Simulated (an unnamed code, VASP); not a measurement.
# Cross-check of AlP between VASP and the unnamed code

One calculation is typed for both programs; each brings its own data sets and cutoff. How far apart do they land?

Program: the unnamed code. Level of theory: plane waves, with VASP 6.6.1 beside it; zone-centre phonons at RPBE and relaxation of cell and atoms at HSE06. Results are calculated unless marked as measured.

### Step 1. Starting point

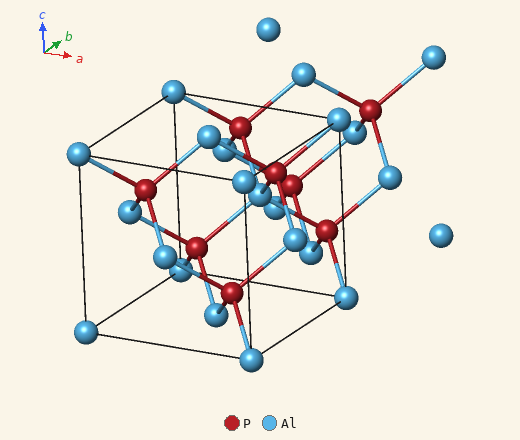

The starting structure, seen slightly off an axis (phosphorus red, aluminium blue). 1×2×1 cells are drawn. This picture shows the conventional cell, with its axes. Bonds to atoms that aren't drawn are left out. Some periodic images of atoms are drawn too.

As a file:

```xyz
2
Lattice="0.0000 2.7692 2.7692 2.7692 0.0000 2.7692 2.7692 2.7692 0.0000" Properties=species:S:1:pos:R:3 pbc="T T T"
P     1.3846    1.3846    1.3846
Al    0.0000    0.0000    0.0000
```

### Step 2. VASP: zone-centre phonons, RPBE

Second derivatives magnify differences that forces hide, and they need a tight electronic threshold.

Lines of VASP's logs that name or quote its potential files are left out.

Input file INCAR:

```
SYSTEM = AlP
PREC = Accurate
ENCUT = 450
EDIFF = 1E-08
NELM = 100
ISMEAR = 0
SIGMA = 0.03
LREAL = .FALSE.
ALGO = Normal
GGA = RP
NBANDS = 10
LORBIT = 11
LWAVE = .FALSE.
LCHARG = .FALSE.
KPAR = 8
IBRION = 8
LEPSILON = .TRUE.
LPEAD = .TRUE.
ISIF = 2
```

Input file POSCAR:

```
AlP
1.0
    0.0000000000      2.7692314854      2.7692314854
    2.7692314854      0.0000000000      2.7692314854
    2.7692314854      2.7692314854      0.0000000000
P Al
1 1
Direct
    0.2500000000      0.2500000000      0.2500000000
    0.0000000000      0.0000000000      0.0000000000
```

Input file KPOINTS:

```
Automatic mesh
0
Gamma
10 10 10
0 0 0
```

PAW data sets: P and Al (PBE family, release 64).

Launch:

```console
mpirun -np 8 vasp_std
```

Numbers of over 12 decimals in the logs are rounded to 6 here.

Log:

```text
[banner, memory and clock lines left out]
running    8 mpi-ranks, on    1 nodes
 distrk:  each k-point on    1 cores,    8 groups
 distr:  one band on    1 cores,    1 groups

 POSCAR found type information on POSCAR P Al
 POSCAR found :  2 types and       2 ions
|                                                                             |
|           W    W    AA    RRRRR   N    N  II  N    N   GGGG   !!!           |
|           W    W   A  A   R    R  NN   N  II  NN   N  G    G  !!!           |
|           W    W  A    A  R    R  N N  N  II  N N  N  G       !!!           |
|           W WW W  AAAAAA  RRRRR   N  N N  II  N  N N  G  GGG   !            |
|           WW  WW  A    A  R   R   N   NN  II  N   NN  G    G                |
|           W    W  A    A  R    R  N    N  II  N    N   GGGG   !!!           |
|                                                                             |
|     For optimal performance we recommend to set                             |
|       NCORE = 2 up to number-of-cores-per-socket                            |
|     NCORE specifies how many cores store one orbital (NPAR=cpu/NCORE).      |
|     This setting can greatly improve the performance of VASP for DFT.       |
|     The default, NCORE=1 might be grossly inefficient on modern             |
|     multi-core architectures or massively parallel machines. Do your        |
|     Unfortunately you need to use the default for GW and RPA                |
|     calculations (for HF NCORE is supported but not extensively tested      |
|     yet).                                                                   |
|                                                                             |

|                                                                             |
|               ----> ADVICE to this user running VASP <----                  |
|                                                                             |
|     You enforced a specific xc type in the INCAR file but a different       |
|     [... a line on the potential file left out ...]
|     I HOPE YOU KNOW WHAT YOU ARE DOING!                                     |
|                                                                             |

 LDA part: xc-table for (Slater+PW92), standard interpolation
 POSCAR, INCAR and KPOINTS ok, starting setup
 FFT: planning ... GRIDC
 FFT: planning ... GRID_SOFT
 FFT: planning ... GRID
 WAVECAR not read
 entering main loop
       N       E                     dE             d eps       ncg     rms          rms(c)
DAV:   1     0.117880210841E+02    0.11788E+02   -0.28278E+03   956   0.531E+02
DAV:   2    -0.935142898953E+01   -0.21139E+02   -0.20477E+02  1294   0.880E+01
DAV:   3    -0.101254945160E+02   -0.77407E+00   -0.77211E+00  1140   0.166E+01
DAV:   4    -0.101321505259E+02   -0.66560E-02   -0.66554E-02  1174   0.193E+00
DAV:   5    -0.101322583041E+02   -0.10778E-03   -0.10778E-03  1172   0.223E-01    0.512E+00
DAV:   6    -0.985827797468E+01    0.27398E+00   -0.61400E-01  1016   0.311E+00    0.325E+00
DAV:   7    -0.983057471976E+01    0.27703E-01   -0.22037E-01  1166   0.208E+00    0.153E+00
DAV:   8    -0.983494300844E+01   -0.43683E-02   -0.19600E-02  1024   0.762E-01    0.300E-01
DAV:   9    -0.983492792067E+01    0.15088E-04   -0.65371E-04  1114   0.159E-01    0.138E-01
DAV:  10    -0.983537275999E+01   -0.44484E-03   -0.91574E-04  1022   0.175E-01    0.404E-02
DAV:  11    -0.983537184460E+01    0.91540E-06   -0.50791E-05  1318   0.318E-02    0.108E-02
DAV:  12    -0.983537708667E+01   -0.52421E-05   -0.90734E-06  1034   0.186E-02    0.735E-03
DAV:  13    -0.983537809722E+01   -0.10105E-05   -0.23915E-06  1034   0.853E-03    0.188E-03
DAV:  14    -0.983537813527E+01   -0.38046E-07   -0.91048E-08  1142   0.189E-03    0.174E-03
DAV:  15    -0.983537808724E+01    0.48026E-07   -0.16636E-08  1008   0.785E-04    0.268E-04
DAV:  16    -0.983537808337E+01    0.38771E-08   -0.11515E-09   522   0.173E-04
   1 F= -.98353781E+01 E0= -.98353781E+01  d E =-.323383E-11
 Linear response reoptimize wavefunctions to high precision
DAV:   1    -0.983537809515E+01   -0.11787E-07   -0.19784E-10   788   0.932E-05
DAV:   2    -0.983537809515E+01   -0.90949E-12   -0.81126E-12   490   0.220E-05
 Linear response to external field (no local field effect), progress :
  Direction:   1
       N       E                     dE             d eps       ncg     rms          rms(c)
RMM:   1    -0.103855654438E+01   -0.10386E+01   -0.42267E+00   545   0.361E+00
RMM:   2    -0.107394322213E+01   -0.35387E-01   -0.15967E-02   564   0.749E-01
RMM:   3    -0.107414124204E+01   -0.19802E-03   -0.29904E-04   564   0.897E-02
RMM:   4    -0.107414381439E+01   -0.25724E-05   -0.59693E-06   564   0.150E-02
RMM:   5    -0.107414387665E+01   -0.62263E-07   -0.18140E-07   564   0.252E-03
RMM:   6    -0.107414387852E+01   -0.18644E-08   -0.10558E-08   549   0.550E-04
 change of polarisation eV/A/(eV/A) component  1 :     2.148     1.126     0.219
 dielectric tensor                  component  1 :    10.153     4.796     0.933
 Linear response to external field (no local field effect), progress :
  Direction:   2
       N       E                     dE             d eps       ncg     rms          rms(c)
RMM:   1    -0.107183378041E+01   -0.10718E+01   -0.43435E+00   542   0.363E+00
[...]
RMM:  12    -0.915822303750E+00   -0.16238E-05    0.72516E-08  5540   0.674E-05    0.131E-05
RMM:  13    -0.915821950283E+00    0.35347E-06   -0.34152E-09  4570   0.449E-05    0.136E-05
RMM:  14    -0.915821649646E+00    0.30064E-06    0.18741E-09  2373   0.317E-05    0.392E-06
 change of polarisation eV/A/(eV/A) component  1 :     1.637     0.426     0.260
 dielectric tensor                  component  1 :     7.975     1.815     1.107
 Linear response to external field, progress :
  Direction:   2
       N       E                     dE             d eps       ncg     rms          rms(c)
RMM:   1    -0.856433829849E+00   -0.85643E+00   -0.34043E+00  1927   0.333E+00
RMM:   2    -0.884691615066E+00   -0.28258E-01   -0.13423E-02  2052   0.684E-01    0.146E+00
RMM:   3    -0.840671984084E+00    0.44020E-01   -0.44192E-02  5222   0.966E-01    0.774E-01
RMM:   4    -0.879501042818E+00   -0.38829E-01   -0.32301E-02  6782   0.882E-01    0.235E-01
RMM:   5    -0.912910092045E+00   -0.33409E-01   -0.25617E-03  5280   0.321E-01    0.751E-02
RMM:   6    -0.913353517627E+00   -0.44343E-03   -0.10164E-04  6733   0.483E-02    0.530E-02
RMM:   7    -0.915830575417E+00   -0.24771E-02   -0.11145E-04  5645   0.637E-02    0.170E-02
RMM:   8    -0.915728607567E+00    0.10197E-03   -0.35371E-06  6300   0.923E-03    0.374E-03
RMM:   9    -0.915833385882E+00   -0.10478E-03   -0.59217E-07  6062   0.449E-03    0.221E-03
RMM:  10    -0.915824410166E+00    0.89757E-05   -0.29005E-08  6667   0.993E-04    0.833E-04
RMM:  11    -0.915820994882E+00    0.34153E-05    0.53066E-08  6377   0.454E-04    0.739E-05
RMM:  12    -0.915822619617E+00   -0.16247E-05   -0.58629E-08  5541   0.674E-05    0.131E-05
RMM:  13    -0.915822261773E+00    0.35784E-06   -0.57568E-09  4554   0.447E-05    0.136E-05
RMM:  14    -0.915821960568E+00    0.30120E-06   -0.95468E-09  2366   0.319E-05    0.379E-06
 change of polarisation eV/A/(eV/A) component  2 :     0.364     1.637     0.259
 dielectric tensor                  component  2 :     1.552     7.975     1.103
 Linear response to external field, progress :
  Direction:   3
       N       E                     dE             d eps       ncg     rms          rms(c)
RMM:   1    -0.856459446922E+00   -0.85646E+00   -0.34046E+00  1929   0.333E+00
RMM:   2    -0.884691725096E+00   -0.28232E-01   -0.13414E-02  2052   0.684E-01    0.146E+00
RMM:   3    -0.840672108915E+00    0.44020E-01   -0.44191E-02  5226   0.966E-01    0.774E-01
RMM:   4    -0.879501094507E+00   -0.38829E-01   -0.32301E-02  6784   0.882E-01    0.235E-01
RMM:   5    -0.912910276332E+00   -0.33409E-01   -0.25618E-03  5283   0.321E-01    0.751E-02
RMM:   6    -0.913353489628E+00   -0.44321E-03   -0.10163E-04  6734   0.483E-02    0.531E-02
RMM:   7    -0.915830592978E+00   -0.24771E-02   -0.11146E-04  5645   0.637E-02    0.170E-02
RMM:   8    -0.915728602367E+00    0.10199E-03   -0.35388E-06  6300   0.923E-03    0.374E-03
RMM:   9    -0.915833392066E+00   -0.10479E-03   -0.59865E-07  6062   0.449E-03    0.221E-03
RMM:  10    -0.915824413347E+00    0.89787E-05   -0.49560E-08  6671   0.993E-04    0.833E-04
RMM:  11    -0.915820997415E+00    0.34159E-05   -0.11643E-08  6377   0.454E-04    0.738E-05
RMM:  12    -0.915822620856E+00   -0.16234E-05    0.53595E-08  5542   0.675E-05    0.132E-05
RMM:  13    -0.915822264146E+00    0.35671E-06   -0.37883E-10  4562   0.447E-05    0.136E-05
RMM:  14    -0.915821962016E+00    0.30213E-06   -0.11561E-08  2384   0.319E-05    0.379E-06
 change of polarisation eV/A/(eV/A) component  3 :     0.300     0.386     1.637
 dielectric tensor                  component  3 :     1.278     1.644     7.975
 Linear response DOF=           2
 Linear response progress:
  Degree of freedom:   1/  2
       N       E                     dE             d eps       ncg     rms          rms(c)
RMM:   1    -0.493305536857E-01   -0.49331E-01    0.45783E-02  7965   0.145E+00
RMM:   2    -0.483141137025E-01    0.10164E-02   -0.79040E-04  5314   0.213E-01    0.114E-01
RMM:   3    -0.486653015806E-01   -0.35119E-03   -0.92388E-05  5465   0.573E-02    0.617E-02
RMM:   4    -0.492300851106E-01   -0.56478E-03   -0.85175E-05  5435   0.467E-02    0.147E-02
RMM:   5    -0.492652155620E-01   -0.35130E-04   -0.43510E-06  5638   0.154E-02    0.718E-03
RMM:   6    -0.492637835922E-01    0.14320E-05   -0.45562E-08  5852   0.201E-03    0.613E-03
RMM:   7    -0.492643938480E-01   -0.61026E-06   -0.19406E-08  5480   0.252E-03    0.118E-03
RMM:   8    -0.492644411558E-01   -0.47308E-07    0.20505E-08  5861   0.261E-04    0.424E-04
RMM:   9    -0.492643428575E-01    0.98298E-07   -0.13212E-08  5604   0.236E-04    0.385E-05
RMM:  10    -0.492645917021E-01   -0.24884E-06    0.36839E-09  5992   0.417E-05    0.342E-05
RMM:  11    -0.492646166752E-01   -0.24973E-07    0.13906E-08  5813   0.170E-05    0.844E-06
RMM:  12    -0.492646131528E-01    0.35224E-08    0.16879E-08  6129   0.405E-06    0.418E-06
 first order change of Fermi-energy  -0.82508E+01
 force on displaced ion       1 direction 1 :  -9.349   0.000   0.000
 Born effective charge ion    1 direction 1 :  -2.265   0.000   0.000
 Linear response progress:
  Degree of freedom:   2/  2
       N       E                     dE             d eps       ncg     rms          rms(c)
RMM:   1    -0.709335722542E-02   -0.70934E-02   -0.43157E-04  8273   0.577E-01
RMM:   2    -0.590932171784E-02    0.11840E-02   -0.45456E-04  5308   0.141E-01    0.636E-02
RMM:   3    -0.582543011270E-02    0.83892E-04   -0.76078E-06  5569   0.375E-02    0.394E-02
RMM:   4    -0.576445380382E-02    0.60976E-04    0.19005E-06  5261   0.404E-02    0.575E-03
RMM:   5    -0.574451228957E-02    0.19942E-04    0.17329E-06  5581   0.103E-02    0.119E-03
RMM:   6    -0.573864690936E-02    0.58654E-05    0.84525E-07  5680   0.250E-03    0.689E-04
RMM:   7    -0.573600793754E-02    0.26390E-05    0.70604E-07  5572   0.119E-03    0.170E-04
RMM:   8    -0.573562653825E-02    0.38140E-06   -0.87846E-08  5689   0.446E-04    0.454E-05
RMM:   9    -0.573570163035E-02   -0.75092E-07    0.11669E-08  5830   0.101E-04    0.182E-05
RMM:  10    -0.573566707577E-02    0.34555E-07   -0.16204E-08  5799   0.414E-05    0.526E-06
RMM:  11    -0.573567022785E-02   -0.31521E-08   -0.11272E-08  6025   0.956E-06    0.152E-06
 first order change of Fermi-energy   0.82510E+01
 force on displaced ion       2 direction 1 :  -9.349   0.000   0.000
 Born effective charge ion    2 direction 1 :   2.263   0.000   0.000
 Born effective charges drift removed
 Linear response finished
```

From OUTCAR (step 2):

```text
ion  position               nearest neighbor table
   1  0.250  0.250  0.250-   2 2.40   2 2.40   2 2.40   2 2.40
   2  0.000  0.000  0.000-   1 2.40   1 2.40   1 2.40   1 2.40

  LATTYP: Found a face centered cubic cell.
 ALAT       =     5.5384629708

 Subroutine GETGRP returns: Found 24 space group operations
 (whereof 24 operations were pure point group operations)

The static configuration has the point symmetry T_d .

 Found     47 irreducible k-points:

   k-points           NKPTS =     47   k-points in BZ     NKDIM =     47   number of bands    NBANDS=     10

   dimension x,y,z NGX =    28 NGY =   28 NGZ =   28
   dimension x,y,z NGXF=    56 NGYF=   56 NGZF=   56

   ENCUT  =  450.0 eV  33.07 Ry    5.75 a.u.   6.77  6.77  6.77*2*pi/ulx,y,z

   NELECT =       8.0000    total number of electrons

 k-points in reciprocal lattice and weights: Automatic mesh
   0.00000000  0.00000000  0.00000000       0.001
   0.10000000  0.00000000  0.00000000       0.008
   0.20000000  0.00000000  0.00000000       0.008
   0.30000000  0.00000000  0.00000000       0.008
   0.40000000  0.00000000  0.00000000       0.008
   0.50000000  0.00000000  0.00000000       0.004
   0.10000000  0.10000000  0.00000000       0.006
   0.20000000  0.10000000  0.00000000       0.024
   0.30000000  0.10000000  0.00000000       0.024
[...]
-0.30000000  0.40000000  0.20000000       0.024
  -0.30000000  0.50000000  0.20000000       0.012

 average (electrostatic) potential at core
       1 -83.0180       2 -75.6895

  Total        0.0010809      0.0010809      0.0010809      0.0000000      0.0000000     -0.0000000
  in kB        0.0407763      0.0407763      0.0407763      0.0000000      0.0000000     -0.0000000
  external PRESSURE =       0.0407763 kB  Pullay stress =       0.0000000 kB

  energy-cutoff  :      450.00
  volume of cell :       42.47
      direct lattice vectors                 reciprocal lattice vectors
     0.000000000  2.769231485  2.769231485    -0.180555509  0.180555509  0.180555509
     2.769231485  0.000000000  2.769231485     0.180555509 -0.180555509  0.180555509
     2.769231485  2.769231485  0.000000000     0.180555509  0.180555509 -0.180555509

 POSITION                                       TOTAL-FORCE (eV/Angst)
 -----------------------------------------------------------------------------------
      1.38462      1.38462      1.38462        -0.000000     -0.000000     -0.000000
      0.00000      0.00000      0.00000         0.000000      0.000000      0.000000
 -----------------------------------------------------------------------------------
    total drift:                               -0.000001     -0.000001     -0.000001

 MACROSCOPIC STATIC DIELECTRIC TENSOR (including local field effects in DFT)
 ------------------------------------------------------
           7.975451    -0.000000     0.000000
           0.000000     7.975451     0.000000
           0.000000    -0.000000     7.975451
 ------------------------------------------------------

 PIEZOELECTRIC TENSOR (including local field effects)  for field in x, y, z        (C/m^2)
          XX          YY          ZZ          XY          YZ          ZX
  --------------------------------------------------------------------------------
  x     0.00000    -0.00000    -0.00000     0.00000    -0.69068     0.00000
  y    -0.00000     0.00000    -0.00000     0.00000     0.00000    -0.69068
  z    -0.00000    -0.00000     0.00000    -0.69068     0.00000     0.00000

 BORN EFFECTIVE CHARGES (including local field effects) (in |e|, cummulative output)
 ---------------------------------------------------------------------------------
 ion    1
    1    -2.26296     0.00000     0.00000
    2     0.00000    -2.26296     0.00000
    3    -0.00000    -0.00000    -2.26296
 ion    2
    1     2.26296     0.00000     0.00000
    2     0.00000     2.26296     0.00000
    3     0.00000     0.00000     2.26296

 Eigenvectors and eigenvalues of the dynamical matrix
 ----------------------------------------------------

   1 f  =   12.587849 THz    79.091789 2PiTHz  419.885454 cm-1    52.059138 meV
             X         Y         Z           dx          dy          dz
      1.384616  1.384616  1.384616    -0.000000    0.682298    0.000000
      0.000000  0.000000  0.000000    -0.000000   -0.731075    0.000000

   2 f  =   12.587849 THz    79.091789 2PiTHz  419.885454 cm-1    52.059138 meV
             X         Y         Z           dx          dy          dz
      1.384616  1.384616  1.384616     0.682298   -0.000000    0.000000
      0.000000  0.000000  0.000000    -0.731075    0.000000    0.000000

   3 f  =   12.587849 THz    79.091789 2PiTHz  419.885454 cm-1    52.059138 meV
             X         Y         Z           dx          dy          dz
      1.384616  1.384616  1.384616     0.000000    0.000000   -0.682298
      0.000000  0.000000  0.000000     0.000000    0.000000    0.731075

   4 f/i=    0.000265 THz     0.001662 2PiTHz    0.008825 cm-1     0.001094 meV
             X         Y         Z           dx          dy          dz
      1.384616  1.384616  1.384616     0.000000   -0.731075   -0.000000
      0.000000  0.000000  0.000000     0.000000   -0.682298    0.000000

   5 f/i=    0.000265 THz     0.001662 2PiTHz    0.008825 cm-1     0.001094 meV
             X         Y         Z           dx          dy          dz
      1.384616  1.384616  1.384616    -0.000000   -0.000000    0.731075
      0.000000  0.000000  0.000000     0.000000    0.000000    0.682298

   6 f/i=    0.000265 THz     0.001662 2PiTHz    0.008825 cm-1     0.001094 meV
             X         Y         Z           dx          dy          dz
      1.384616  1.384616  1.384616     0.731075    0.000000    0.000000
      0.000000  0.000000  0.000000     0.682298    0.000000    0.000000

 MACROSCOPIC STATIC DIELECTRIC TENSOR IONIC CONTRIBUTION
 ------------------------------------------------------
           2.333709    -0.000000     0.000000
          -0.000000     2.333709     0.000000
           0.000000     0.000000     2.333709
 ------------------------------------------------------

 ELASTIC MODULI CONTR FROM IONIC RELAXATION (kBar)
 Direction    XX          YY          ZZ          XY          YZ          ZX
 --------------------------------------------------------------------------------
 XX          -0.0000     -0.0000     -0.0000      0.0000      0.0000      0.0000
 YY          -0.0000     -0.0000     -0.0000      0.0000      0.0000     -0.0000
 ZZ          -0.0000     -0.0000     -0.0000      0.0000      0.0000      0.0000
 XY           0.0000      0.0000      0.0000   -194.7827     -0.0000     -0.0000
 YZ           0.0000      0.0000      0.0000     -0.0000   -194.7827      0.0000
 ZX           0.0000     -0.0000      0.0000     -0.0000      0.0000   -194.7827
 --------------------------------------------------------------------------------

 PIEZOELECTRIC TENSOR IONIC CONTR  for field in x, y, z        (C/m^2)
          XX          YY          ZZ          XY          YZ          ZX
  --------------------------------------------------------------------------------
  x    -0.00000    -0.00000    -0.00000     0.00000     0.63441    -0.00000
  y    -0.00000     0.00000    -0.00000     0.00000    -0.00000     0.63441
  z    -0.00000    -0.00000    -0.00000     0.63441     0.00000     0.00000
```

[end of part 1 of 2]

[Lines on the potential files, build, host, timing and source positions are cut from VASP's logs without a mark.]

[Logs are printed without paths, hosts, clocks, repeated set-up lines and the standing remarks that a program may print on its own settings, such as how far it seeks lower states.]

[Hosts, paths, dates, database ids (printed as entryN), source tags and the programs' standing remarks are cut or masked in the printed files.]
